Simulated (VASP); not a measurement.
# Counting the atoms in a cell of YPb₃

YPb₃ in the cubic space group Pm3̄m; a = 4.729 Å. The picture shows the structure after relaxing cell and atoms with PBEsol with D3(BJ) dispersion in VASP.

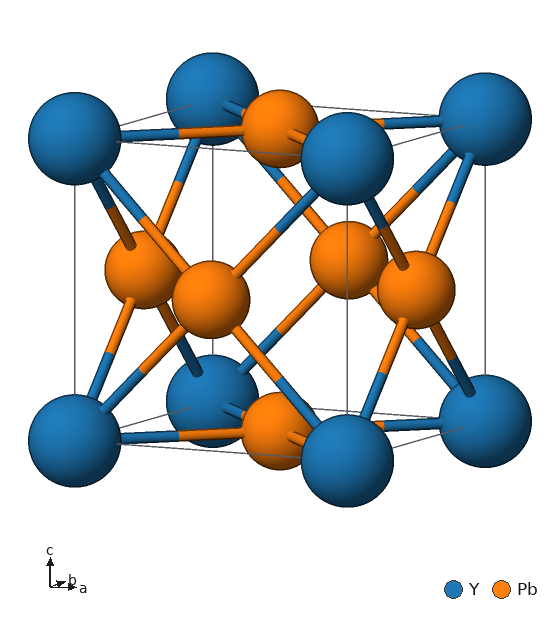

The picture shows more atoms than one cell owns: a corner is shared by eight cells, an edge by four and a face by two. That gives:

| element | place | drawn | share of each | atoms |
| --- | --- | --- | --- | --- |
| Y | at a corner | 8 | 1/8 | 1 |
| Pb | on a face | 6 | 1/2 | 3 |

So the cell holds 1 Y and 3 Pb, which is one formula unit of YPb₃.

Its volume is 105.77 Å³ and the atoms in it weigh 710.51 u, so the density is 710.51 × 1.6605 / 105.77 = 11.15 g/cm³.

Run time: 75 s on 2 MPI ranks of Intel Xeon Platinum 8375C at 2.90GHz (Ice Lake), shared host (VASP, cell relaxation, PBEsol+D3(BJ), YPb3, 4 atoms, k-mesh 5×5×5, cutoff 520 eV).
